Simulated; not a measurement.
# Si$_{2}$H$_{6}$O$_{3}$F$_{2}$: single-point calculation

- system: Si$_{2}$H$_{6}$O$_{3}$F$_{2}$
- method: RKS PBE0-D4/def2-TZVPP

The geometry is the product side of a reaction. The reaction was set up to form Si1–O8 and O2–H7 and to break Si1–O2 and H7–O8 (atoms counted from 1 in the order of the input); sticks are drawn by distance alone. The geometry comes from this level: PBE0-D4/def2-TZVP.

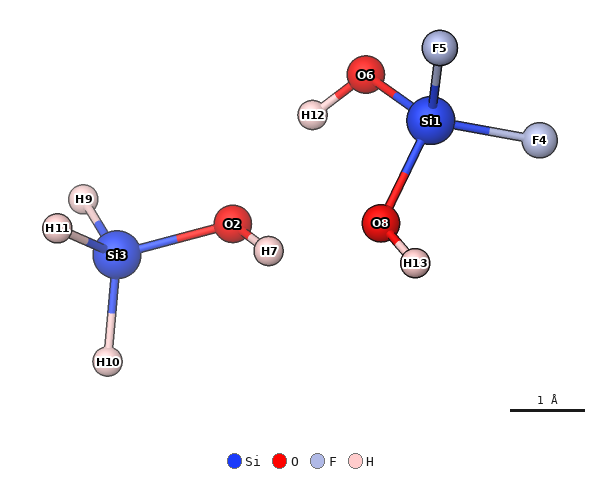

**Figure 1.** The structure (ball-and-stick view, seen at a tilt; atoms are numbered from 1 in the order of the input). Bond lengths as drawn: F–Si 1.58 Å, H–O 0.96 to 0.97 Å, H–Si 1.48 to 1.49 Å and O–Si 1.60 to 1.65 Å.

Summary

```json
{"quantity": "outcome", "value": "converged"}
{"quantity": "total energy", "value": "−27423.5459 eV"}
{"quantity": "mean-field energy", "value": "−27423.3169 eV"}
{"quantity": "dispersion energy", "value": "−0.2290 eV"}
{"quantity": "SCF solution under orbital rotations", "value": "stable"}
{"quantity": "HOMO", "value": "−9.12 eV"}
{"quantity": "LUMO", "value": "−0.29 eV"}
{"quantity": "hardware", "value": "4 CPU threads and a GPU, shared host"}
{"quantity": "wall time", "value": "1.8 s (CPU time 2.3 s)"}
{"quantity": "peak memory", "value": "0.84 GiB"}
```

The input
```yaml
crystal:
  periodic: [false, false, false]
  atoms:
    - {symbol: Si, position_ang: [0.426798, 0.957130, 2.044465]}
    - {symbol: O, position_ang: [-0.445481, -0.112453, -1.045454]}
    - {symbol: Si, position_ang: [-0.795013, -1.179021, -2.260872]}
    - {symbol: F, position_ang: [0.758660, 2.459412, 2.399751]}
    - {symbol: F, position_ang: [0.627299, 0.171447, 3.397230]}
    - {symbol: O, position_ang: [-1.057613, 0.773764, 1.486128]}
    - {symbol: H, position_ang: [0.459161, -0.065719, -0.706167]}
    - {symbol: O, position_ang: [1.485039, 0.421461, 0.917472]}
    - {symbol: H, position_ang: [-2.245419, -1.034731, -2.516746]}
    - {symbol: H, position_ang: [-0.019691, -0.853757, -3.486547]}
    - {symbol: H, position_ang: [-0.480720, -2.574553, -1.856760]}
    - {symbol: H, position_ang: [-1.135774, 0.486327, 0.559257]}
    - {symbol: H, position_ang: [2.422755, 0.550592, 1.068344]}
basis:
  gaussian: {orbitals: def2-TZVPP}
hamiltonian: {xc: pbe0, dispersion: d4}
output: {orbitals: {seedname: orbitals}}
```

Run as:
```bash
dft run in.yaml --threads 4 --pin off --events-out ev --progress --plain --max-ram 41984MiB --backend cuda --devices 0, --max-vram 37GiB
```

What the program printed
```
Functional definition: PBE0
  name "PBE0"
  cite "Adamo & Barone, J. Chem. Phys. 110, 6158 (1999) doi:10.1063/1.478522"
  cite "Perdew, Burke & Ernzerhof, Phys. Rev. Lett. 77, 3865 (1996) doi:10.1103/PhysRevLett.77.3865"
  parent pbe
  parameter a = 0.25
  parameter kappa = 0.804
  parameter beta = 0.06672455060314922
  exchange = (1 - a)*pbe_x(kappa = kappa, mu = beta*pi^2/3) + a*exact_x
  correlation = pbe_c(beta = beta)
1701 factors; their error is unknown
mean field evaluation 1: about -27411.4494 eV, gradient 9.0e1 eV
mean field evaluation 2: about -27397.6143 eV, gradient 1.3e2 eV
mean field evaluation 4: about -27423.2053 eV, gradient 5.6e0 eV
mean field evaluation 8: about -27423.2479 eV, gradient 1.0e-1 eV
mean field evaluation 16: about -27423.3169 eV, gradient 1.5e-4 eV
mean field -27423.31688444 eV, -1007.7883073115 hartree, gradient 4.2e-5 eV, S^2 0.000000; 0 other end points of the search recorded, 0 dependent functions left out
reference -27423.31692143 eV, -1007.7883086707 hartree; 38, 38 occupied and 285, 285 virtual orbitals, 1701 factors
Total energy: -27423.54587839 eV, -1007.7967226836 hartree
```

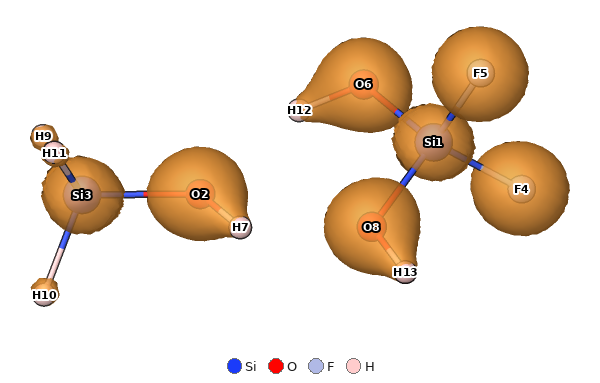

**Figure 2.** Isosurface of the total electron density at 1.5 e/Å³ (orange), seen at an oblique angle. At this value the surface falls into ten separate pieces. It is pinched off along the O···H (1.85 Å), Si–F (1.58 Å) and Si–O (1.60 Å) contacts. On the grid the lowest density along these lines, outside the cores, is 0.21 e/Å³ (O···H, 1.85 Å), 1.1 e/Å³ (Si–F, 1.58 Å), 1.1 e/Å³ (Si–O, 1.60 Å) and 2.4 e/Å³ (O–H, 0.96 Å).

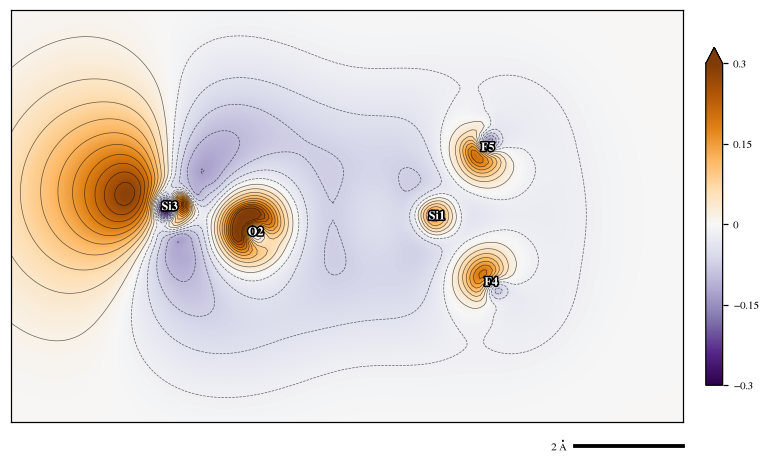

**Figure 3.** The LUMO on the plane of atoms F4, Si1 and F5 (values in Å⁻³ᐟ²; the overall sign is arbitrary). By Hirshfeld shares it lies mainly on Si3 (40 %), H13 (10 %) and O2 (10 %). Its energy is −0.29 eV.

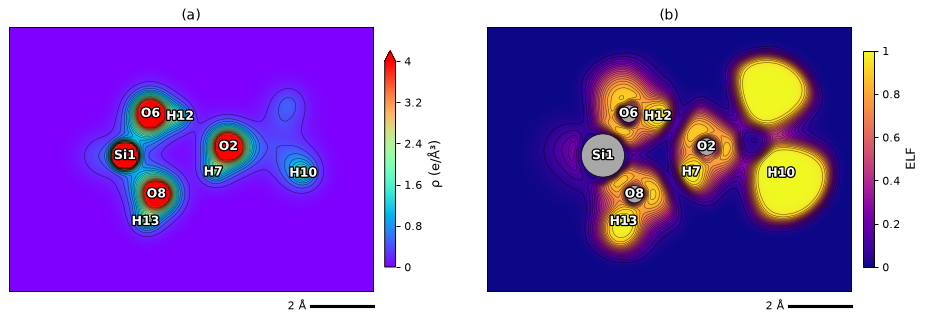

**Figure 4.** (a) total electron density; (b) electron localisation function on the plane of atoms Si1, O6 and H12. Grey discs, where drawn, cover atomic cores. Si–O (1.64 Å): ρ at the midpoint is about 1.2 e/Å³; the ELF peaks at about 0.90 between the atoms (a polar covalent bond).

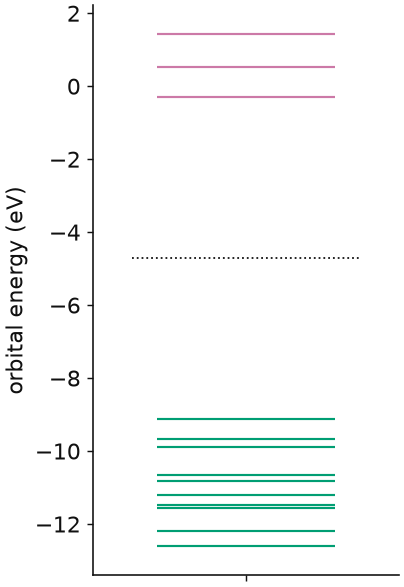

**Figure 5.** Orbital energies near the frontier; the dotted line parts filled from empty levels, and levels within 0.02 eV of each other stand side by side. Highest filled −9.12 eV, lowest empty −0.29 eV, 8.83 eV apart.

Hardware used: one NVIDIA H100 GPU, with 4 threads of AMD EPYC 7R13. The machine and GPU were shared with other jobs. The program was a development build.
